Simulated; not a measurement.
# Angle-resolved view of trilayer HfSeS, part 2 of 5

How far below the vacuum do the levels of trilayer HfSeS lie, and where along the normal do they sit?

DFT, PBEsol, plane-wave PAW, default files, scalar-relativistic (the session's first sound run).

So far. Step 2 (The crystal that the slab is cut from): The run ends at a pressure of -1.32 GPa, with forces up to 0.067 eV/Å.

**3. Relaxing the atoms**

System of this step: HfSeS. The cell holds 9 atoms: 3 Se, 3 Hf and 3 S. Its edges and angles: a = 3.702 Å, b = 3.702 Å, c = 30.539 Å, α = 90.0°, β = 90.0°, γ = 120.0°. It derives from HfSeS. How the cell was made: sheets cut from a layered crystal; 3 sheets. Regions: L1, 1 atom (1 Se); L2, 1 atom (1 Hf); L3, 1 atom (1 S); mid, 1 atom (1 Hf); rest, 5 atoms (2 Se, 2 S and 1 Hf). Vacuum lies along c.

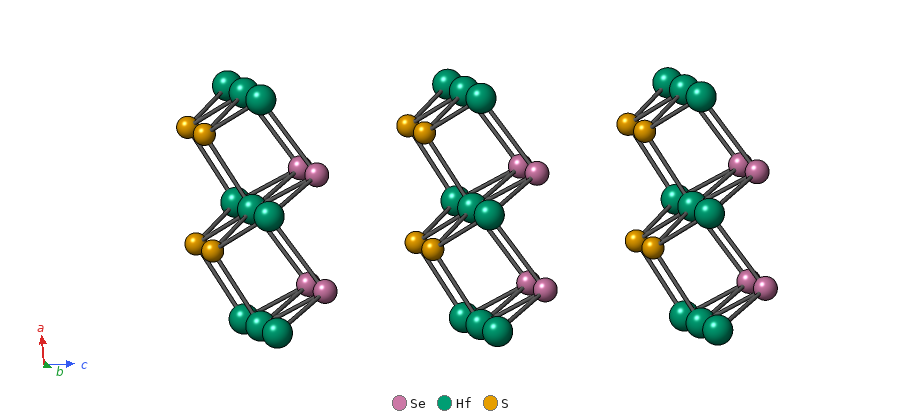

The cell of this step (selenium pink, hafnium teal, sulfur orange). 2×2×1 cells are drawn. Some periodic images of atoms are drawn too.

Levels and vacuum steps follow bond lengths, so the atoms are relaxed first. A dipole correction cancels the field between unlike faces. A dispersion term is on, which sets the spacing of the sheets.

Contents of input.yaml:

```yaml
crystal:
  lattice:
    - [3.702040766, 0.0, 0.0]
    - [-1.851020383, 3.206061349, 0.0]
    - [0.0, 0.0, 30.538820906]
  atoms:
    - { symbol: Se, position: [0.333333333, 0.666666667, 0.75441095] }
    - { symbol: Hf, position: [0.0, 0.0, 0.702077403] }
    - { symbol: S, position: [0.666666667, 0.333333333, 0.657075879] }
    - { symbol: Se, position: [0.333333333, 0.666666667, 0.548667536] }
    - { symbol: Hf, position: [0.0, 0.0, 0.496333989] }
    - { symbol: S, position: [0.666666667, 0.333333333, 0.451332464] }
    - { symbol: Se, position: [0.333333333, 0.666666667, 0.342924121] }
    - { symbol: Hf, position: [0.0, 0.0, 0.290590574] }
    - { symbol: S, position: [0.666666667, 0.333333333, 0.24558905] }
kpoints:
  mp_grid: { grid: [6, 6, 1] }
scf:
  occupations: { method: fermi_dirac, width: 0.02 }
  n_extra_bands: 9
hamiltonian:
  xc: pbesol
  pseudopotentials: { kind: paw }
  dispersion: d3bj
output:
  forces: true
  write_potential: true
  volumetric_format: []
efield:
  axis: 3
  dipole_correction: true
relax:
  f_tol: 0.03
  max_steps: 45
```

On the command line:

```bash
dft run input.yaml --threads 4 --pin off --max-ram 14336MiB --backend cpu --events-out ev --progress --plain --runs-dir out
```

Numbers of over 12 decimals in the logs are rounded to 6 here.

Log:

```text
[...]
Crystal: 9 atoms, lattice volume = 362.464 Å³
Basis set: ecut = 420 eV, 7099 PW (Γ), exchange–correlation on 50×50×432 points (8 copies of the dense FFT grid, shifted against one another)
Bands: 81, of which v1, the nominal top of the filled ones, is band 72 counted from 1 (71 counted from 0)
Symmetry: 6 space group operations
[...]
k-points: 7 of 36 (time reversal used)
[...]
SCF iter   1: F=—  HF=-65736.799810 eV  |F-HF|=—  |Δ(HF+E_count)|=         —  Δρ=3.50e-3  dr2=1.10e-1  ethr=1.77e-3  p=0.016 e·Å  D=7.86e-3 V/Å  ΔV_dip=-0.24 eV  dr2_dipole=1.88e-2  V_vac-E_F(+/−)=5.36/5.60 eV  ⟨swp⟩=7.1  Hψ=2013  notcnv=0
efield: sawtooth ramp at fractional position 0.9500 (placed from the atoms, in the widest stretch of the axis that holds none; the zero of the levels goes with the place), width 0.1000; the density the first Hamiltonian is built on has a dipole p = 0.016 e·Å; the dipole correction subtracts the counter field D = 7.86e-3 V/Å, which shifts the + side's vacuum level by -0.24 eV against the − side's; the planar-averaged density in the ramp window peaks in size at 8.5e-5 e/Å³
[...]
SCF iter   2: F=—  HF=-65736.776884 eV  |F-HF|=—  |Δ(HF+E_count)|=   2.29e-2  Δρ=1.10e-3  dr2=8.10e-3  ethr=7.62e-5  p=-0.021 e·Å  D=-1.05e-2 V/Å  ΔV_dip=0.32 eV  dr2_dipole=4.55e-3  V_vac-E_F(+/−)=5.61/5.29 eV  ⟨swp⟩=3.3  Hψ=1065  notcnv=0  defer=13
[...]
SCF iter   6: F=-65736.777225 eV  HF=-65736.777219 eV  |F-HF|=5.64e-6  |Δ(HF+E_count)|=   4.69e-6  Δρ=3.48e-5  dr2=6.19e-6  ethr=1.56e-8  p=-0.006 e·Å  D=-3.10e-3 V/Å  ΔV_dip=0.09 eV  dr2_dipole=2.01e-8  V_vac-E_F(+/−)=5.49/5.40 eV  ⟨swp⟩=12.1  Hψ=5856  notcnv=0
SCF 1 converged in 6 iterations: F = -65736.777225 eV  dr2 = 6.19e-6
[...]
relax step   1: F+E_penalty+E_count = -65736.77722507 eV  Δ(F+E_penalty+E_count) = +0.000e0 eV  max|allowed force component| = 1.291e-1 eV/Å  Δτ_max = 0.0000 Å  (6 SCF iters, dr2 threshold 2.25e-5 eV, accepted)
[...]
iter 1 solved again at ethr=2.03e-4 eV; its pass at ethr=3.10e-3 eV (dr2=2.93e-1 eV) is discarded
SCF iter   1: F=—  HF=-65736.890700 eV  |F-HF|=—  |Δ(HF+E_count)|=         —  Δρ=9.61e-3  dr2=2.99e-1  ethr=2.03e-4  p=-0.006 e·Å  D=-3.10e-3 V/Å  ΔV_dip=0.09 eV  dr2_dipole=1.00e-3  V_vac-E_F(+/−)=5.48/5.38 eV  ⟨swp⟩=2.0  Hψ=2120  notcnv=0  defer=16
efield: sawtooth ramp at fractional position 0.9500 (handed on by an earlier solve), width 0.1000; the density the first Hamiltonian is built on has a dipole p = -0.006 e·Å; the dipole correction subtracts the counter field D = -3.10e-3 V/Å, which shifts the + side's vacuum level by +0.09 eV against the − side's; the planar-averaged density in the ramp window peaks in size at 8.7e-6 e/Å³
[...]
SCF iter   2: F=—  HF=-65736.853763 eV  |F-HF|=—  |Δ(HF+E_count)|=   3.69e-2  Δρ=4.81e-3  dr2=7.60e-2  ethr=2.03e-4  p=-0.015 e·Å  D=-7.34e-3 V/Å  ΔV_dip=0.22 eV  dr2_dipole=1.90e-4  V_vac-E_F(+/−)=5.36/5.14 eV  ⟨swp⟩=2.9  Hψ=825  notcnv=0  defer=15
[...]
SCF iter   8: F=-65736.845684 eV  HF=-65736.845684 eV  |F-HF|=9.83e-8  |Δ(HF+E_count)|=   5.79e-7  Δρ=7.65e-6  dr2=4.51e-7  ethr=7.23e-10  p=-0.012 e·Å  D=-5.98e-3 V/Å  ΔV_dip=0.18 eV  dr2_dipole=1.11e-7  V_vac-E_F(+/−)=5.52/5.34 eV  ⟨swp⟩=10.7  Hψ=5182  notcnv=0
SCF 2 converged in 8 iterations: F = -65736.845684 eV  dr2 = 4.51e-7
[...]
relax step   2: F+E_penalty+E_count = -65736.84568354 eV  Δ(F+E_penalty+E_count) = -6.846e-2 eV  max|allowed force component| = 1.056e-1 eV/Å  Δτ_max = 0.1925 Å  (8 SCF iters, dr2 threshold 1.04e-6 eV, accepted)
SCF iter   1: F=—  HF=-65736.949612 eV  |F-HF|=—  |Δ(HF+E_count)|=         —  Δρ=9.68e-3  dr2=3.01e-1  ethr=2.16e-3  p=-0.012 e·Å  D=-5.98e-3 V/Å  ΔV_dip=0.18 eV  dr2_dipole=8.36e-4  V_vac-E_F(+/−)=5.51/5.33 eV  ⟨swp⟩=5.6  Hψ=1384  notcnv=0  defer=1
[...]
SCF iter  10: F=-65736.903279 eV  HF=-65736.903279 eV  |F-HF|=9.27e-9  |Δ(HF+E_count)|=   2.74e-8  Δρ=1.29e-6  dr2=1.43e-8  ethr=6.94e-11  p=-0.005 e·Å  D=-2.59e-3 V/Å  ΔV_dip=0.08 eV  dr2_dipole=1.54e-10  V_vac-E_F(+/−)=5.48/5.40 eV  ⟨swp⟩=9.6  Hψ=4111  notcnv=0
SCF 3 converged in 10 iterations: F = -65736.903279 eV  dr2 = 1.43e-8
relax step   3: F+E_penalty+E_count = -65736.90327938 eV  Δ(F+E_penalty+E_count) = -5.760e-2 eV  max|allowed force component| = 1.462e-1 eV/Å  Δτ_max = 0.1953 Å  (10 SCF iters, accepted)
[...]
relax step   4: F+E_penalty+E_count = -65736.93352526 eV  Δ(F+E_penalty+E_count) = -3.025e-2 eV  max|allowed force component| = 1.391e-1 eV/Å  Δτ_max = 0.1942 Å  (7 SCF iters, dr2 threshold 1.43e-5 eV, accepted)
[...]
relax step   5: F+E_penalty+E_count = -65736.93568766 eV  Δ(F+E_penalty+E_count) = -2.162e-3 eV  max|allowed force component| = 4.467e-2 eV/Å  Δτ_max = 0.0593 Å  (5 SCF iters, dr2 threshold 1.75e-5 eV, accepted)
SCF iter   1: F=—  HF=-65736.936233 eV  |F-HF|=—  |Δ(HF+E_count)|=         —  Δρ=7.69e-4  dr2=1.86e-3  ethr=1.27e-5  p=-0.005 e·Å  D=-2.57e-3 V/Å  ΔV_dip=0.08 eV  dr2_dipole=1.48e-5  V_vac-E_F(+/−)=5.47/5.39 eV  ⟨swp⟩=3.0  Hψ=1140  notcnv=0  defer=14
[...]
SCF iter   7: F=-65736.936072 eV  HF=-65736.936072 eV  |F-HF|=2.10e-9  |Δ(HF+E_count)|=   2.71e-8  Δρ=2.04e-6  dr2=1.78e-8  ethr=6.94e-11  p=-0.006 e·Å  D=-2.91e-3 V/Å  ΔV_dip=0.09 eV  dr2_dipole=7.07e-10  V_vac-E_F(+/−)=5.48/5.39 eV  ⟨swp⟩=9.4  Hψ=4170  notcnv=0
SCF 6 converged in 7 iterations: F = -65736.936072 eV  dr2 = 1.78e-8
relax step   6: F+E_penalty+E_count = -65736.93607182 eV  Δ(F+E_penalty+E_count) = -3.842e-4 eV  max|allowed force component| = 1.846e-3 eV/Å  Δτ_max = 0.0154 Å  (7 SCF iters, accepted)
NSCF: frozen V_eff on 7 k-points
the band table was solved once a step of the walk had ended and its energy, with any forces and stress, was formed, with the checks that follow a solve (2597 applications of the Hamiltonian). They found nothing against the state; the energy, forces and stress were not computed again (output.eigenvalues in the input reference)
WARN: The input density's exchange-correlation potential varies sharply where the density is thin. Do not read a vacuum level from v_tot or v_xc, or from such a field of the output density. On a cell that repeats whose density bears no net charge and no dipole along the vacuum's axis use v_es (v_loc + v_h of the components); under efield.dipole_correction with no amplitude use v_es + v_field, which holds any external [...]
SCF converged after 7 iterations
Free energy (F): -65736.936072 eV
[...]
Internal energy: -65736.936072 eV  (E = F + TS)
E sigma→0 (E₀):  -65736.936072 eV
Fermi energy:    3.802996 eV
Dipole field:    D = -0.002934 V/Å  (p = -0.005877 e·Å, saw-weighted, corrected)
Work function:   Φ+ = 5.4773 eV   Φ− = 5.3877 eV
Levels:          The Fermi level and band energies are counted from a zero that moves with the ramp; work functions are not
[...]
--- Forces (eV/Å), atoms counted from 1 ---
  atom   1  Se     0.00000000     0.00000000     0.00106413
  atom   2  Hf    -0.00000000     0.00000000     0.00090278
  atom   3  S      0.00000000     0.00000000     0.00138643
  atom   4  Se     0.00000000     0.00000000     0.00184834
  atom   5  Hf     0.00000000     0.00000000    -0.00171820
  atom   6  S      0.00000000     0.00000000    -0.00026965
  atom   7  Se     0.00000000     0.00000000    -0.00137533
  atom   8  Hf     0.00000000     0.00000000    -0.00107389
  atom   9  S      0.00000000     0.00000000    -0.00074655
  max |Σ_I F_I| component: 1.81e-5 eV/Å
--- Band table (eV; the first three rows and the last of 7) ---
  k-point 0: bands = [... 68 lower, 3.3577, 3.3577, 3.4465, 3.4465, 4.9123, 4.9123, 4.9473, 4.9473, ... 5 higher]
  k-point 1: bands = [... 68 lower, 2.7169, 2.7864, 2.8284, 3.2151, 4.7864, 4.8371, 4.8671, 5.7242, ... 5 higher]
  k-point 2: bands = [... 68 lower, 2.2429, 2.2458, 2.3594, 2.6801, 4.3346, 4.3685, 4.3955, 6.4806, ... 5 higher]
  k-point 6: bands = [... 68 lower, 1.3855, 1.4973, 1.5105, 1.5624, 5.5208, 5.6156, 5.6834, 6.1912, ... 5 higher]
--- Relaxed structure (6 steps of the walk, 6 accepted, 0 SCFs on fresh bases) ---
  F+E_penalty+E_count = -65736.93607182 eV   max|allowed force component| = 1.846e-3 eV/Å
  atoms:
    - { symbol: Se, position: [0.333333, 0.666667, 0.734287] }
    - { symbol: Hf, position: [0, 0, 0.682136] }
    - { symbol: S, position: [0.666667, 0.333333, 0.637546] }
    - { symbol: Se, position: [0.333333, 0.666667, 0.548285] }
    - { symbol: Hf, position: [0, 0, 0.496290] }
    - { symbol: S, position: [0.666667, 0.333333, 0.451765] }
    - { symbol: Se, position: [0.333333, 0.666667, 0.362518] }
    - { symbol: Hf, position: [0, 0, 0.310390] }
    - { symbol: S, position: [0.666667, 0.333333, 0.265786] }
```

Elapsed: 31 s, on 4 threads of Arm Neoverse V2, shared host; peak memory 0.99 GiB; 2 min of CPU time.

The steps of the relaxation:

```csv
step,energy less that of the first step (eV),largest force component (eV/Å)
1,0.0000,0.1291
2,-0.0685,0.1056
3,-0.1261,0.1462
4,-0.1563,0.1391
5,-0.1585,0.0447
6,-0.1588,0.0018
```

Forces are held to the 6 operations that the run works with; a distortion that breaks them can't arise in this run.

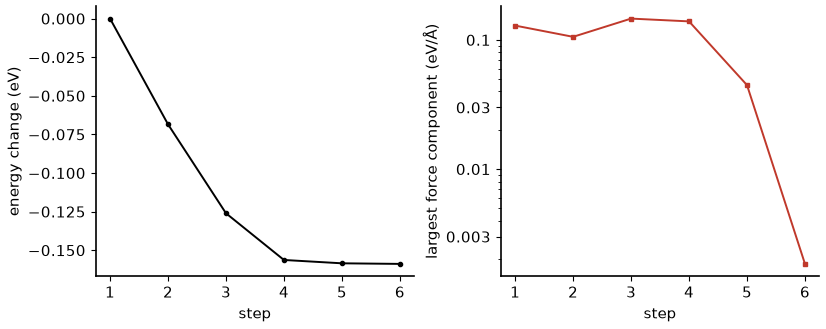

Energy and largest force along the relaxation.

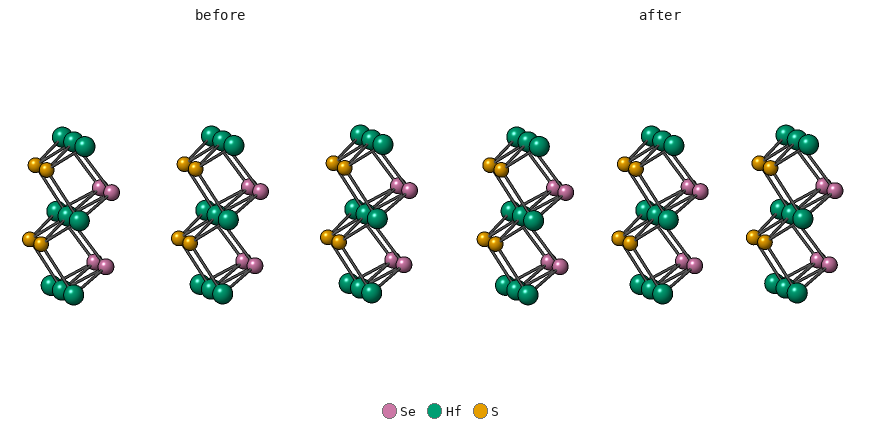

The structure before and after the relaxation, drawn at the same scale.

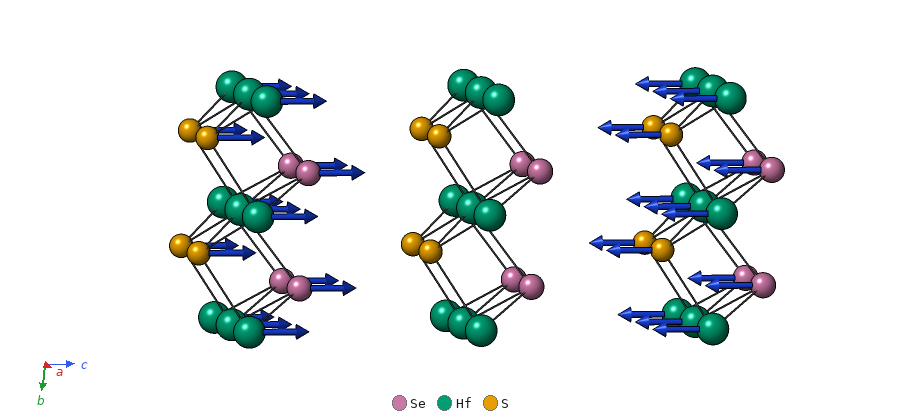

Displacements in the relaxation, exaggerated; the longest in the cell stands for 0.62 Å. 2×2×1 cells are drawn. Some periodic images of atoms are drawn too.

The atoms that moved most (Å):

```csv
atom,dx,dy,dz,length
S9,0.000,0.000,0.617,0.617
Se1,0.000,0.000,-0.615,0.615
Hf2,0.000,0.000,-0.609,0.609
Hf8,0.000,0.000,0.605,0.605
Se7,0.000,0.000,0.598,0.598
S3,0.000,0.000,-0.596,0.596
S6,0.000,0.000,0.013,0.013
Se4,0.000,0.000,-0.012,0.012
```

The relaxed structure:

```cif
data_structure
_symmetry_space_group_name_H-M 'P 1'
_symmetry_Int_Tables_number 1
_cell_length_a 3.7020
_cell_length_b 3.7020
_cell_length_c 30.5388
_cell_angle_alpha 90.000
_cell_angle_beta 90.000
_cell_angle_gamma 120.000
_cell_volume 362.46
loop_
_atom_site_label
_atom_site_type_symbol
_atom_site_fract_x
_atom_site_fract_y
_atom_site_fract_z
_atom_site_occupancy
Se1 Se 0.33333 0.66667 0.73429 1
Hf2 Hf 0.00000 0.00000 0.68214 1
S3 S 0.66667 0.33333 0.63755 1
Se4 Se 0.33333 0.66667 0.54829 1
Hf5 Hf 0.00000 0.00000 0.49629 1
S6 S 0.66667 0.33333 0.45176 1
Se7 Se 0.33333 0.66667 0.36252 1
Hf8 Hf 0.00000 0.00000 0.31039 1
S9 S 0.66667 0.33333 0.26579 1
```

Numbers from this step:

| Item | Value |
| --- | --- |
| free energy | -65736.9361 eV |
| Fermi energy | 3.803 eV |
| gap on the k-mesh | 0.7251 eV |
| ionisation potential, upper face | 5.834 eV |
| upper vacuum level less the lowest empty level (Kohn–Sham affinity) | 5.109 eV |
| ionisation potential, lower face | 5.745 eV |

Moves this large partly reflect the lattice, which isn't this functional's own: the parent crystal stands at -1.3 GPa.

**4. Layer-resolved bands, DOS and potential**

The main run: bands along the zone's path, each state's share in the top and middle regions, the DOS and the planar potential.

Contents of input.yaml:

```yaml
crystal:
  lattice:
    - [3.7020407659, 0.0, 0.0]
    - [-1.8510203829, 3.2060613491, 0.0]
    - [0.0, 0.0, 30.538820906]
  atoms:
    - { symbol: Se, position: [0.3333333333, 0.6666666667, 0.7342872456] }
    - { symbol: Hf, position: [0.0, 0.0, 0.682135633] }
    - { symbol: S, position: [0.6666666667, 0.3333333333, 0.6375460022] }
    - { symbol: Se, position: [0.3333333333, 0.6666666667, 0.5482852394] }
    - { symbol: Hf, position: [0.0, 0.0, 0.4962897019] }
    - { symbol: S, position: [0.6666666667, 0.3333333333, 0.4517646985] }
    - { symbol: Se, position: [0.3333333333, 0.6666666667, 0.3625175343] }
    - { symbol: Hf, position: [0.0, 0.0, 0.3103896954] }
    - { symbol: S, position: [0.6666666667, 0.3333333333, 0.2657862158] }
kpoints:
  mp_grid: { grid: [12, 12, 1] }
scf:
  occupations: { method: fermi_dirac, width: 0.02 }
  n_extra_bands: 12
hamiltonian:
  xc: pbesol
  pseudopotentials: { kind: paw }
output:
  forces: true
  write_potential: true
  volumetric_format: []
  dos:
    projected: true
    de: 0.05
    e_range: [-30, 12]
    method: { smearing: { sigma: 0.12, scheme: gaussian } }
  eigenstates:
    kpoints:
      - [0.33333333, 0.33333333, 0.0]
      - [0.31666667, 0.31666667, 0.0]
      - [0.3, 0.3, 0.0]
      - [0.28333333, 0.28333333, 0.0]
      - [0.26666667, 0.26666667, 0.0]
      - [0.25, 0.25, 0.0]
      # [... 40 more points ...]
      - [0.36666667, 0.26666667, 0.0]
      - [0.35, 0.3, 0.0]
    e_range: [-8.0, 6.0]
    unfold:
      supercell_matrix: [[1, 0, 0], [0, 1, 0], [0, 0, 1]]
      layers:
        axis: 3
        edges: [0.134805, 0.340105, 0.42559, 0.574483, 0.659841, 0.865268]
efield:
  axis: 3
  dipole_correction: true
```

Log:

```text
[...]
Crystal: 9 atoms, lattice volume = 362.464 Å³
Basis set: ecut = 420 eV, 7099 PW (Γ), exchange–correlation on 50×50×432 points (8 copies of the dense FFT grid, shifted against one another)
Bands: 84, of which v1, the nominal top of the filled ones, is band 72 counted from 1 (71 counted from 0)
Symmetry: 6 space group operations
[...]
k-points: 19 of 144 (time reversal used)
[...]
SCF iter   1: F=—  HF=-65734.347889 eV  |F-HF|=—  |Δ(HF+E_count)|=         —  Δρ=3.54e-3  dr2=9.66e-2  ethr=1.77e-3  p=-0.009 e·Å  D=-4.36e-3 V/Å  ΔV_dip=0.13 eV  dr2_dipole=6.45e-4  V_vac-E_F(+/−)=5.51/5.38 eV  ⟨swp⟩=7.3  Hψ=5694  notcnv=0  defer=4
[...]
SCF iter   9: F=-65734.329350 eV  HF=-65734.329350 eV  |F-HF|=2.93e-8  |Δ(HF+E_count)|=   3.45e-7  Δρ=2.51e-6  dr2=5.24e-8  ethr=6.94e-11  p=-0.004 e·Å  D=-2.09e-3 V/Å  ΔV_dip=0.06 eV  dr2_dipole=2.31e-9  V_vac-E_F(+/−)=5.47/5.41 eV  ⟨swp⟩=17.6  Hψ=13466  notcnv=0
SCF 1 converged in 9 iterations: F = -65734.329350 eV  dr2 = 5.24e-8
  Residual-converged pass: ⟨swp⟩=1.0  Hψ=1672  notcnv=0  max |occ|·‖R‖ = 7.1e-9 eV (tolerance 1.0e-8 eV)  dr2=5.24e-8  dr2_onsite=4.05e-8  max |Δocc| = 7.6e-19
[...]
efield: sawtooth ramp at fractional position 0.9500 (kept from the solve that this one continues, or follows in the run), width 0.1000; the density the first Hamiltonian is built on has a dipole p = -0.004 e·Å; the dipole correction subtracts the counter field D = -2.09e-3 V/Å, which shifts the + side's vacuum level by +0.06 eV against the − side's; the planar-averaged density in the ramp window peaks in size at 1.5e-5 e/Å³
WARN: The output density's exchange-correlation potential varies sharply where the density is thin. Do not read a vacuum level from v_tot or v_xc, or from such a field of the output density. On a cell that repeats whose density bears no net charge and no dipole along the vacuum's axis use v_es (v_loc + v_h of the components); under efield.dipole_correction with no amplitude use v_es + v_field, which holds any externa [...]
SCF converged after 9 iterations
Free energy (F): -65734.329350 eV
[...]
Internal energy: -65734.329350 eV  (E = F + TS)
E sigma→0 (E₀):  -65734.329350 eV
Fermi energy:    3.797976 eV
Dipole field:    D = -0.002141 V/Å  (p = -0.004290 e·Å, saw-weighted, corrected)
Work function:   Φ+ = 5.4702 eV   Φ− = 5.4048 eV
[...]
--- Forces (eV/Å), atoms counted from 1 ---
  atom   1  Se     0.00000000    -0.00000000     0.09828759
  atom   2  Hf     0.00000000     0.00000000     0.05739847
  atom   3  S      0.00000000     0.00000000     0.03090015
  atom   4  Se     0.00000000    -0.00000000     0.01681410
  atom   5  Hf    -0.00000000     0.00000000    -0.01750329
  atom   6  S     -0.00000000     0.00000000     0.00056646
  atom   7  Se     0.00000000    -0.00000000    -0.02552165
  atom   8  Hf     0.00000000     0.00000000    -0.09399229
  atom   9  S      0.00000000     0.00000000    -0.06693890
  max |Σ_I F_I| component: 1.06e-5 eV/Å
--- Band table (eV; the first three rows and the last of 19) ---
  k-point 0: bands = [... 68 lower, 3.3517, 3.3517, 3.4353, 3.4353, 4.9198, 4.9198, 4.9557, 4.9557, ... 8 higher]
  k-point 1: bands = [... 68 lower, 2.9813, 3.1197, 3.2174, 3.3365, 4.9465, 4.9952, 5.0281, 5.1922, ... 8 higher]
  k-point 2: bands = [... 68 lower, 2.7122, 2.7811, 2.8201, 3.2096, 4.7920, 4.8433, 4.8689, 5.7299, ... 8 higher]
  k-point 18: bands = [... 68 lower, 1.3795, 1.4962, 1.5040, 1.5567, 5.5273, 5.6231, 5.6894, 6.1966, ... 8 higher]
```

The job ended after 69 s (4 threads; peak memory 1.6 GiB).

Numbers from this step:

| Property | Result |
| --- | --- |
| free energy | -65734.3293 eV |
| Fermi energy | 3.798 eV |
| gap on the k-mesh | 0.7418 eV |
| zero of energy | valence-band maximum |
| share of occupied states in no projected shell | 0.0046 of the occupied states in the window |
| ionisation potential, upper face | 5.832 eV |
| upper vacuum level less the lowest empty level (Kohn–Sham affinity) | 5.091 eV |
| ionisation potential, lower face | 5.769 eV |

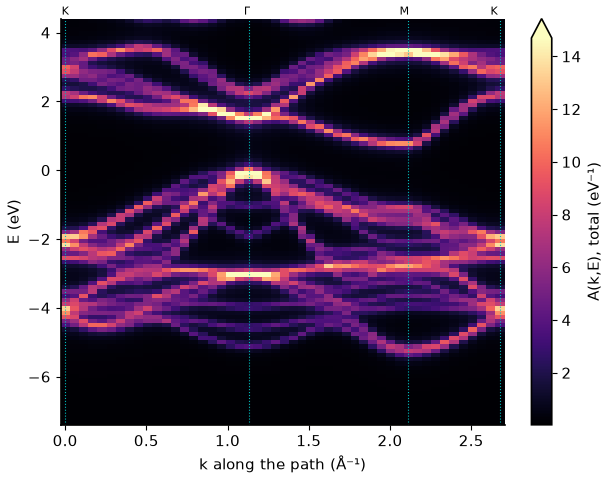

A(k,E), total over k along the path and E. Zero: valence-band maximum.

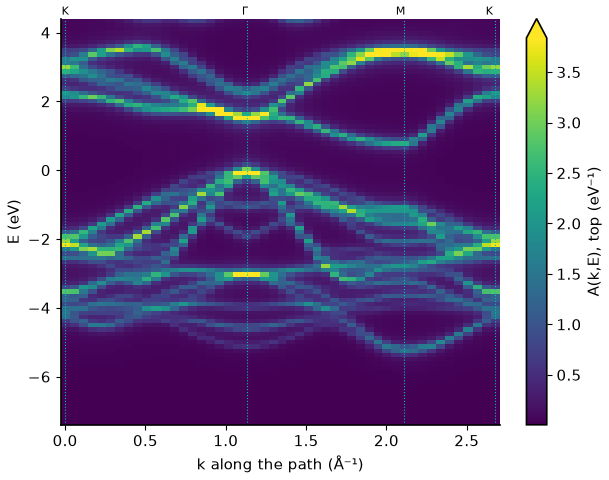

A(k,E), top over k along the path and E. Zero: valence-band maximum.

(Continued in part 3 of 5.)

[Logs are printed without paths, hosts, clocks, repeated set-up lines and the standing remarks that a program may print on its own settings, such as how far it seeks lower states.]

[Hosts, paths, dates, database ids (printed as entryN), source tags and the programs' standing remarks are cut or masked in the printed files.]

[Maps of the electrostatic potential energy from the program leave out the sawtooth potential of an applied field or a dipole correction, so their vacuum need not be flat; work functions include it.]
